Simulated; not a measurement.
# Geometry relaxation of LaGa2Ni (part 1 of 2)

System: LaGa2Ni (Cmmm, 8 atoms in the cell).
Method: DFT PBEsol, scalar-relativistic, plane waves, PAW, no spin polarisation.

The structure derives from a Materials Project entry. Figures and captions count atoms from 1; the log counts them from 0 in places.

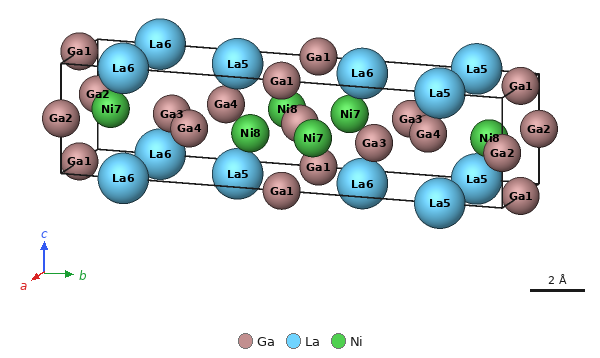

*The starting structure (spheres-only view of the cell 2 times as large as that of the calculation, set on its symmetry axes, seen slightly off an axis; atoms are numbered from 1 in the order of the input). An atom can appear more than once, as a periodic image.*

**Key numbers**

| quantity | value |
| --- | --- |
| outcome | converged |
| space group (tolerance 0.01 Å) | Cmmm (65) |
| electrons treated | 110 |
| free energy | −38910.4645 eV |
| Fermi energy | 12.383 eV |
| gap on the k-point mesh | none (metallic) |
| pressure | 0.01 GPa |
| final volume | 153.46 Å³ |
| largest force (length of the vector) at the end | 0.001 eV/Å |
| final cell | a = 8.982 Å, b = 8.982 Å, c = 4.179 Å, α = 90.00°, β = 90.00°, γ = 152.92° |
| hardware | 8 threads of Arm Neoverse V1, 24 GiB of memory available, shared host |
| wall time | 83 s (CPU time 11 min) |
| peak memory | 1.4 GiB |

**Notes**

The run has no spin polarisation, so a magnetic state may lie lower.

**Input file**
```yaml
crystal:
  lattice:
    - [2.12452695, -8.7921806, 0.0]
    - [2.12452695, 8.7921806, 0.0]
    - [0.0, 0.0, 4.25736186]
  atoms:
    - { symbol: Ga, position: [0.5, 0.5, 0.0] }
    - { symbol: Ga, position: [0.0, 0.0, 0.5] }
    - { symbol: Ga, position: [0.29041412, 0.70958588, 0.5] }
    - { symbol: Ga, position: [0.70958588, 0.29041412, 0.5] }
    - { symbol: La, position: [0.14137, 0.85863, 0.0] }
    - { symbol: La, position: [0.85863, 0.14137, 0.0] }
    - { symbol: Ni, position: [0.42915902, 0.57084098, 0.5] }
    - { symbol: Ni, position: [0.57084098, 0.42915902, 0.5] }
basis:
  ecutwfc: 420
kpoints:
  mp_grid: { grid: [8, 8, 8] }
hamiltonian:
  xc: pbesol
scf:
  occupations: { method: gaussian, width: 0.05 }
output:
  forces: true
  stress: true
  eigenvalues: true
relax:
  adjacent_minimum: "off"
  f_tol: 0.005
  max_steps: 80
  cell: { stress_tol: 0.05 }
```

Run as:
```bash
dft run input.yaml --threads 8 --pin off --max-ram 14336MiB --backend cpu --events-out ev --progress --plain --runs-dir out
```

**The program's output**
```
basis.fft_grid_basis auto: the FFT boxes are laid along the combinations [[1, 1, 0], [0, 1, 0], [0, 0, 1]] of the cell's own vectors, 4.249, 9.045 and 4.257 Å long. The dense box has 30×64×30 points. Along the cell's own vectors, as sized, it would have 64×64×30, 2.13 times as many. Of the 8 symmetry operations that the crystal satisfies within crystal.symmetry.tolerance (time reversal apart; of a slab, those that keep its plane) the dense box along the cell's own vectors carries 8, and the one as laid loses 4 of those. basis.fft_grid_basis: typed keeps the cell's own vectors: state it where this run's energies or levels are differenced outside the engine with another run's, or held beside a run that keeps those vectors.
Engine: dft, aarch64-unknown-linux-gnu
Pseudopotentials: kind: paw
Pseudopotential: Ga, paw, valence charge 13, recommended cutoff 420 eV (normal), Ga.paw
Pseudopotential: La, paw, valence charge 11, recommended cutoff 420 eV (normal), La.paw
Pseudopotential: Ni, paw, valence charge 18, recommended cutoff 420 eV (normal), Ni.paw
Functional definition: PBEsol
  exchange = pbesol_x
  correlation = pbesol_c
Crystal: 8 atoms, lattice volume = 159.048 Å³
Basis set: ecut = 420 eV, 3061 PW (Γ), FFT grids on a1+a2, a2, a3, exchange–correlation on 60×128×60 points (8 copies of the dense FFT grid, shifted against one another)
Bands: 66, of which v1, the nominal top of the filled ones, is band 55 counted from 1 (54 counted from 0)
Symmetry: 8 space group operations
Space group: Cmmm (ITA 65), of the structure as read, at distance tolerance 5.4e-5 Å
k-points: 105 of 512
Non-local potential: Ga, projectors of the file, l = 0: 2, l = 1: 2, l = 2: 3, l = 3: 1
Non-local potential: La, projectors of the file, l = 0: 3, l = 1: 2, l = 2: 2, l = 3: 3
Non-local potential: Ni, projectors of the file, l = 0: 3, l = 1: 2, l = 2: 3, l = 3: 1
PAW form: soft (Blöchl's): semilocal exchange-correlation on the pseudo side does not see the compensation charge
PAW frozen core: Ga, regenerated for the run's functional, and the local potential with it (the file was generated under x = pbe(κ = 0.804, μ = 0.2195149727645171), c = pbe(β = 0.06672455060314922))
PAW frozen core: La, regenerated for the run's functional, and the local potential with it (the file was generated under x = pbe(κ = 0.804, μ = 0.2195149727645171), c = pbe(β = 0.06672455060314922))
PAW frozen core: Ni, regenerated for the run's functional, and the local potential with it (the file was generated under x = pbe(κ = 0.804, μ = 0.2195149727645171), c = pbe(β = 0.06672455060314922))
PAW one-centre angular grid: Ga, 590 points (default); XC on 64 Gauss nodes
PAW one-centre angular grid: La, 590 points (default); XC on 64 Gauss nodes
PAW one-centre angular grid: Ni, 590 points (default); XC on 64 Gauss nodes
Initial density: superposition of atomic densities (neutral atoms: chi_scale 0, normalization atom), corrected by the library's trained network
Initial wavefunctions: pseudopotential atomic-orbital guess
Functional: x = pbesol(κ = 0.804, μ = 0.12345679012345678), c = pbesol(β = 0.046)
SCF iter   1: F=—  HF=-38910.424970 eV  |F-HF|=—  |Δ(HF+E_count)|=         —  Δρ=1.15e-2  dr2=1.57e-1  ethr=1.77e-3  ⟨swp⟩=6.6  Hψ=25574  notcnv=0  defer=5
preconditioner: auto → Kerker (q_TF=auto, 2.566 Å⁻¹)  [metal: Δε(μ)=0.004 eV  Ē_g=11.374 eV  σ=0.050 eV  W_gap=0.04  n_scr=44 (ndim 8)  ℏωp=27.9 eV  f_vac=0.000  D(μ)=6.34/eV (n_scr^D=48)]
SCF iter   2: F=—  HF=-38910.408284 eV  |F-HF|=—  |Δ(HF+E_count)|=   1.67e-2  Δρ=3.04e-3  dr2=3.19e-2  ethr=1.42e-4  ⟨swp⟩=2.2  Hψ=14260  notcnv=0  defer=285
SCF iter   3: F=—  HF=-38910.404573 eV  |F-HF|=—  |Δ(HF+E_count)|=   3.71e-3  Δρ=1.20e-3  dr2=8.26e-3  ethr=2.90e-5  ⟨swp⟩=1.7  Hψ=6723  notcnv=0  defer=285
SCF iter   4: F=—  HF=-38910.403542 eV  |F-HF|=—  |Δ(HF+E_count)|=   1.03e-3  Δρ=5.27e-4  dr2=5.02e-4  ethr=7.51e-6  ⟨swp⟩=2.0  Hψ=11148  notcnv=0  defer=285
SCF iter   5: F=—  HF=-38910.403247 eV  |F-HF|=—  |Δ(HF+E_count)|=   2.95e-4  Δρ=2.23e-4  dr2=8.58e-5  ethr=4.56e-7  ⟨swp⟩=2.0  Hψ=11650  notcnv=0  defer=285
SCF iter   6: F=—  HF=-38910.403240 eV  |F-HF|=—  |Δ(HF+E_count)|=   7.56e-6  Δρ=5.24e-5  dr2=6.07e-6  ethr=7.80e-8  ⟨swp⟩=2.6  Hψ=10942  notcnv=0  defer=349
SCF iter   7: F=—  HF=-38910.403239 eV  |F-HF|=—  |Δ(HF+E_count)|=   5.04e-7  Δρ=1.94e-5  dr2=9.30e-7  ethr=5.51e-9  ⟨swp⟩=2.0  Hψ=11098  notcnv=0  defer=360
SCF iter   8: F=—  HF=-38910.403239 eV  |F-HF|=—  |Δ(HF+E_count)|=   8.33e-9  Δρ=8.80e-6  dr2=1.53e-7  ethr=8.45e-10  ⟨swp⟩=2.0  Hψ=11059  notcnv=0  defer=370
SCF iter   9: F=-38910.403239 eV  HF=-38910.403239 eV  |F-HF|=1.23e-8  |Δ(HF+E_count)|=   1.16e-7  Δρ=3.12e-6  dr2=1.75e-8  ethr=9.09e-11  ⟨swp⟩=11.2  Hψ=32405  notcnv=0
SCF 1 converged in 9 iterations: F = -38910.403239 eV  dr2 = 1.75e-8
  greatest PAW one-centre occupation: 1.001 electrons in one spin orbital (limit 2), on the Ni atom at site 7 (counted from 0), in its partial waves of l = 1
relax step   1: F+E_penalty+E_count = -38910.40323919 eV  Δ(F+E_penalty+E_count) = +0.000e0 eV  max|allowed force component| = 1.771e-1 eV/Å  Δτ_max = 0.0000 Å  P = -3.075 GPa  Ω = 159.048 Å³  (9 SCF iters, dr2 threshold 1.00e-7 eV, accepted)
Crystal: 8 atoms, lattice volume = 152.739 Å³
Basis set: ecut = 420 eV, 2959 PW (Γ), FFT grids on a1+a2, a2, a3, exchange–correlation on 60×128×60 points (8 copies of the dense FFT grid, shifted against one another)
Initial density: handed on by an earlier stage of this run
Initial wavefunctions: those handed on with the density
iter 1 solved again at ethr=4.30e-5 eV; its pass at ethr=3.10e-3 eV (dr2=4.73e-2 eV) is discarded
SCF iter   1: F=—  HF=-38910.473501 eV  |F-HF|=—  |Δ(HF+E_count)|=         —  Δρ=5.51e-3  dr2=4.94e-2  ethr=4.30e-5  ⟨swp⟩=2.5  Hψ=37292  notcnv=0  defer=8
preconditioner: auto → Kerker (q_TF=auto, 2.583 Å⁻¹)  [metal: Δε(μ)=0.003 eV  Ē_g=11.434 eV  σ=0.050 eV  W_gap=0.04  n_scr=44 (ndim 8)  ℏωp=28.5 eV  f_vac=0.000  D(μ)=6.08/eV (n_scr^D=48)]
SCF iter   2: F=—  HF=-38910.466734 eV  |F-HF|=—  |Δ(HF+E_count)|=   6.77e-3  Δρ=1.68e-3  dr2=1.08e-2  ethr=4.30e-5  ⟨swp⟩=2.3  Hψ=8801  notcnv=0
SCF iter   3: F=—  HF=-38910.464243 eV  |F-HF|=—  |Δ(HF+E_count)|=   2.49e-3  Δρ=7.54e-4  dr2=2.56e-3  ethr=9.85e-6  ⟨swp⟩=2.2  Hψ=10493  notcnv=0
SCF iter   4: F=—  HF=-38910.463667 eV  |F-HF|=—  |Δ(HF+E_count)|=   5.76e-4  Δρ=3.83e-4  dr2=2.80e-4  ethr=2.33e-6  ⟨swp⟩=2.0  Hψ=12158  notcnv=0
SCF iter   5: F=—  HF=-38910.463566 eV  |F-HF|=—  |Δ(HF+E_count)|=   1.01e-4  Δρ=1.88e-4  dr2=7.99e-5  ethr=2.55e-7  ⟨swp⟩=2.0  Hψ=10529  notcnv=0
SCF iter   6: F=—  HF=-38910.463557 eV  |F-HF|=—  |Δ(HF+E_count)|=   9.56e-6  Δρ=5.26e-5  dr2=4.36e-6  ethr=7.27e-8  ⟨swp⟩=2.3  Hψ=10950  notcnv=0
SCF iter   7: F=-38910.463556 eV  HF=-38910.463556 eV  |F-HF|=1.86e-7  |Δ(HF+E_count)|=   4.35e-7  Δρ=1.18e-5  dr2=3.98e-7  ethr=7.27e-10  ⟨swp⟩=12.4  Hψ=42361  notcnv=0
SCF 2 converged in 7 iterations: F = -38910.463556 eV  dr2 = 3.98e-7
relax step   2: F+E_penalty+E_count = -38910.46355602 eV  Δ(F+E_penalty+E_count) = -6.032e-2 eV  max|allowed force component| = 4.883e-2 eV/Å  Δτ_max = 0.0179 Å  P = +0.449 GPa  Ω = 152.739 Å³  energy of the carried Pulay correction = +1.097e-3 eV  (7 SCF iters, dr2 threshold 8.00e-7 eV, accepted)
Crystal: 8 atoms, lattice volume = 153.429 Å³
Basis set: ecut = 420 eV, 2963 PW (Γ), FFT grids on a1+a2, a2, a3, exchange–correlation on 60×128×60 points (8 copies of the dense FFT grid, shifted against one another)
iter 1 solved again at ethr=4.33e-6 eV; its pass at ethr=3.10e-3 eV (dr2=4.76e-3 eV) is discarded
SCF iter   1: F=—  HF=-38910.465685 eV  |F-HF|=—  |Δ(HF+E_count)|=         —  Δρ=6.37e-4  dr2=4.77e-3  ethr=4.33e-6  ⟨swp⟩=2.0  Hψ=32899  notcnv=0
preconditioner: auto → Kerker (q_TF=auto, 2.581 Å⁻¹)  [metal: Δε(μ)=0.007 eV  Ē_g=11.488 eV  σ=0.050 eV  W_gap=0.08  n_scr=44 (ndim 8)  ℏωp=28.4 eV  f_vac=0.000  D(μ)=6.38/eV (n_scr^D=48)]
SCF iter   2: F=—  HF=-38910.465358 eV  |F-HF|=—  |Δ(HF+E_count)|=   3.27e-4  Δρ=3.80e-4  dr2=2.31e-3  ethr=4.33e-6  ⟨swp⟩=1.0  Hψ=6930  notcnv=0
SCF iter   3: F=—  HF=-38910.465122 eV  |F-HF|=—  |Δ(HF+E_count)|=   2.36e-4  Δρ=1.69e-4  dr2=5.56e-5  ethr=2.10e-6  ⟨swp⟩=2.0  Hψ=7800  notcnv=0
SCF iter   4: F=—  HF=-38910.465094 eV  |F-HF|=—  |Δ(HF+E_count)|=   2.76e-5  Δρ=6.83e-5  dr2=6.23e-6  ethr=5.06e-8  ⟨swp⟩=2.0  Hψ=12551  notcnv=0
SCF iter   5: F=—  HF=-38910.465093 eV  |F-HF|=—  |Δ(HF+E_count)|=   1.23e-6  Δρ=2.75e-5  dr2=2.00e-6  ethr=5.66e-9  ⟨swp⟩=2.0  Hψ=9362  notcnv=0
SCF iter   6: F=-38910.465093 eV  HF=-38910.465093 eV  |F-HF|=1.69e-7  |Δ(HF+E_count)|=   1.36e-7  Δρ=1.38e-5  dr2=2.72e-7  ethr=7.27e-10  ⟨swp⟩=10.4  Hψ=38444  notcnv=0
SCF 3 converged in 6 iterations: F = -38910.465093 eV  dr2 = 2.72e-7
relax step   3: F+E_penalty+E_count = -38910.46509289 eV  Δ(F+E_penalty+E_count) = -1.537e-3 eV  max|allowed force component| = 4.979e-2 eV/Å  Δτ_max = 0.0073 Å  P = +0.013 GPa  Ω = 153.429 Å³  energy of the carried Pulay correction = +9.749e-4 eV  (6 SCF iters, dr2 threshold 8.00e-7 eV, accepted)
Crystal: 8 atoms, lattice volume = 153.500 Å³
iter 1 solved again at ethr=1.70e-6 eV; its pass at ethr=3.10e-3 eV (dr2=1.87e-3 eV) is discarded
SCF iter   1: F=—  HF=-38910.465618 eV  |F-HF|=—  |Δ(HF+E_count)|=         —  Δρ=4.68e-4  dr2=1.89e-3  ethr=1.70e-6  ⟨swp⟩=1.6  Hψ=26298  notcnv=0
preconditioner: auto → Kerker (q_TF=auto, 2.581 Å⁻¹)  [metal: Δε(μ)=0.005 eV  Ē_g=11.484 eV  σ=0.050 eV  W_gap=0.05  n_scr=44 (ndim 8)  ℏωp=28.4 eV  f_vac=0.000  D(μ)=6.26/eV (n_scr^D=48)]
SCF iter   2: F=—  HF=-38910.465523 eV  |F-HF|=—  |Δ(HF+E_count)|=   9.57e-5  Δρ=2.54e-4  dr2=8.17e-4  ethr=1.70e-6  ⟨swp⟩=1.0  Hψ=6930  notcnv=0
SCF iter   3: F=—  HF=-38910.465441 eV  |F-HF|=—  |Δ(HF+E_count)|=   8.15e-5  Δρ=1.04e-4  dr2=2.68e-5  ethr=7.42e-7  ⟨swp⟩=2.0  Hψ=8464  notcnv=0
SCF iter   4: F=—  HF=-38910.465433 eV  |F-HF|=—  |Δ(HF+E_count)|=   8.14e-6  Δρ=3.46e-5  dr2=1.66e-6  ethr=2.43e-8  ⟨swp⟩=2.0  Hψ=12517  notcnv=0
SCF iter   5: F=—  HF=-38910.465432 eV  |F-HF|=—  |Δ(HF+E_count)|=   4.29e-7  Δρ=1.57e-5  dr2=5.06e-7  ethr=1.51e-9  ⟨swp⟩=2.0  Hψ=11943  notcnv=0
SCF iter   6: F=-38910.465432 eV  HF=-38910.465432 eV  |F-HF|=6.29e-8  |Δ(HF+E_count)|=   1.47e-7  Δρ=7.54e-6  dr2=1.01e-7  ethr=1.41e-10  ⟨swp⟩=9.8  Hψ=38819  notcnv=0
SCF 4 converged in 6 iterations: F = -38910.465432 eV  dr2 = 1.01e-7
relax step   4: F+E_penalty+E_count = -38910.46543228 eV  Δ(F+E_penalty+E_count) = -3.394e-4 eV  max|allowed force component| = 7.449e-3 eV/Å  Δτ_max = 0.0051 Å  P = -0.009 GPa  Ω = 153.500 Å³  energy of the carried Pulay correction = +9.624e-4 eV  (6 SCF iters, dr2 threshold 1.55e-7 eV, accepted)
Crystal: 8 atoms, lattice volume = 153.463 Å³
iter 1 solved again at ethr=1.45e-8 eV; its pass at ethr=3.10e-3 eV (dr2=1.59e-5 eV) is discarded
SCF iter   1: F=—  HF=-38910.465486 eV  |F-HF|=—  |Δ(HF+E_count)|=         —  Δρ=7.54e-5  dr2=1.65e-5  ethr=1.45e-8  ⟨swp⟩=3.0  Hψ=36875  notcnv=0
preconditioner: auto → Kerker (q_TF=auto, 2.581 Å⁻¹)  [metal: Δε(μ)=0.003 eV  Ē_g=11.484 eV  σ=0.050 eV  W_gap=0.03  n_scr=44 (ndim 8)  ℏωp=28.4 eV  f_vac=0.000  D(μ)=6.29/eV (n_scr^D=48)]
SCF iter   2: F=—  HF=-38910.465480 eV  |F-HF|=—  |Δ(HF+E_count)|=   5.15e-6  Δρ=4.40e-5  dr2=7.47e-6  ethr=1.45e-8  ⟨swp⟩=1.0  Hψ=6930  notcnv=0
SCF iter   3: F=—  HF=-38910.465481 eV  |F-HF|=—  |Δ(HF+E_count)|=   5.17e-7  Δρ=9.64e-6  dr2=1.86e-7  ethr=6.79e-9  ⟨swp⟩=2.0  Hψ=9269  notcnv=0
SCF iter   4: F=—  HF=-38910.465481 eV  |F-HF|=—  |Δ(HF+E_count)|=   6.32e-8  Δρ=5.10e-6  dr2=3.50e-8  ethr=1.69e-10  ⟨swp⟩=2.0  Hψ=12554  notcnv=0
iter 5 did not close the SCF: its close was put off for the readings that it lacked (scf_convergence_deferred on its scf_iter line)
SCF iter   5: F=-38910.465481 eV  HF=-38910.465481 eV  |F-HF|=6.61e-9  |Δ(HF+E_count)|=   1.04e-8  Δρ=1.78e-6  dr2=9.59e-9  ethr=3.19e-11  ⟨swp⟩=2.0  Hψ=9713  notcnv=0
SCF iter   6: F=-38910.465481 eV  HF=-38910.465481 eV  |F-HF|=3.64e-10  |Δ(HF+E_count)|=   1.67e-9  Δρ=3.92e-7  dr2=5.28e-10  ethr=8.71e-12  ⟨swp⟩=6.8  Hψ=31482  notcnv=0
SCF 5 converged in 6 iterations: F = -38910.465481 eV  dr2 = 5.28e-10
relax step   5: F+E_penalty+E_count = -38910.46548086 eV  Δ(F+E_penalty+E_count) = -4.858e-5 eV  max|allowed force component| = 1.424e-3 eV/Å  Δτ_max = 0.0006 Å  P = +0.009 GPa  Ω = 153.463 Å³  energy of the carried Pulay correction = +9.689e-4 eV  (6 SCF iters, dr2 threshold 1.03e-8 eV, accepted)
Initial wavefunctions: pseudopotential atomic-orbital guess (no wavefunctions were taken with the density)
iter 1 solved again at ethr=3.38e-7 eV; its pass at ethr=3.10e-3 eV (dr2=3.72e-4 eV) is discarded
SCF iter   1: F=—  HF=-38910.464468 eV  |F-HF|=—  |Δ(HF+E_count)|=         —  Δρ=3.54e-5  dr2=5.12e-7  ethr=3.38e-7  ⟨swp⟩=4.0  Hψ=45297  notcnv=0
preconditioner: auto → Kerker (q_TF=auto, 2.581 Å⁻¹)  [metal: Δε(μ)=0.002 eV  Ē_g=11.484 eV  σ=0.050 eV  W_gap=0.03  n_scr=44 (ndim 8)  ℏωp=28.4 eV  f_vac=0.000  D(μ)=6.29/eV (n_scr^D=48)]
SCF iter   2: F=—  HF=-38910.464468 eV  |F-HF|=—  |Δ(HF+E_count)|=   2.76e-7  Δρ=3.56e-5  dr2=1.01e-6  ethr=4.65e-10  ⟨swp⟩=2.9  Hψ=13535  notcnv=0
SCF iter   3: F=—  HF=-38910.464468 eV  |F-HF|=—  |Δ(HF+E_count)|=   3.34e-8  Δρ=1.20e-5  dr2=1.19e-7  ethr=4.65e-10  ⟨swp⟩=2.0  Hψ=9974  notcnv=0
SCF iter   4: F=—  HF=-38910.464468 eV  |F-HF|=—  |Δ(HF+E_count)|=   8.04e-8  Δρ=5.09e-6  dr2=3.18e-8  ethr=1.08e-10  ⟨swp⟩=2.1  Hψ=11717  notcnv=0
SCF iter   5: F=—  HF=-38910.464468 eV  |F-HF|=—  |Δ(HF+E_count)|=  3.93e-10  Δρ=8.90e-7  dr2=7.20e-10  ethr=2.89e-11  ⟨swp⟩=2.0  Hψ=11692  notcnv=0
SCF iter   6: F=—  HF=-38910.464468 eV  |F-HF|=—  |Δ(HF+E_count)|=  8.44e-10  Δρ=2.17e-7  dr2=8.31e-11  ethr=1.00e-12  ⟨swp⟩=2.0  Hψ=12603  notcnv=0
SCF iter   7: F=-38910.464468 eV  HF=-38910.464468 eV  |F-HF|=7.28e-11  |Δ(HF+E_count)|=    0.00e0  Δρ=1.55e-7  dr2=3.22e-11  ethr=1.00e-12  ⟨swp⟩=5.7  Hψ=28578  notcnv=0
SCF 6 converged in 7 iterations: F = -38910.464468 eV  dr2 = 3.22e-11
relax step   6: F+E_penalty+E_count = -38910.46446753 eV  Δ(F+E_penalty+E_count) = +1.013e-3 eV  max|allowed force component| = 1.448e-3 eV/Å  Δτ_max = 0.0000 Å  P = +0.012 GPa  Ω = 153.463 Å³  stress off target by 3.00e-2 GPa  SCF on the basis re-selected at this cell (its energy is not comparable with the rows above)  (7 SCF iters)
```

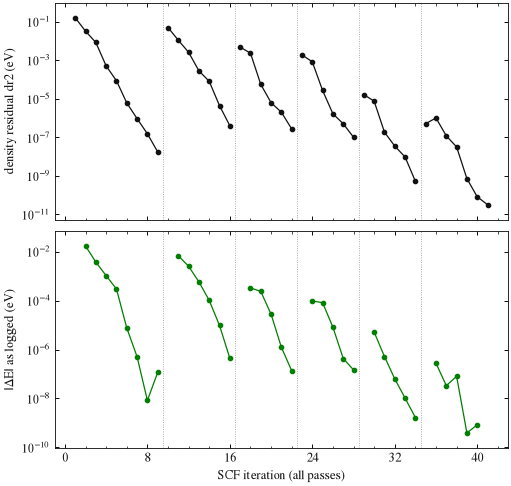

*Convergence of the self-consistent field: density residual dr2 and size of the energy change against the SCF iteration. The dotted lines part the SCF passes of the relaxation: geometry steps, rejected trials and re-solves on a re-selected basis.*

The 6 passes take 6 to 9 iterations each, 41 in all.
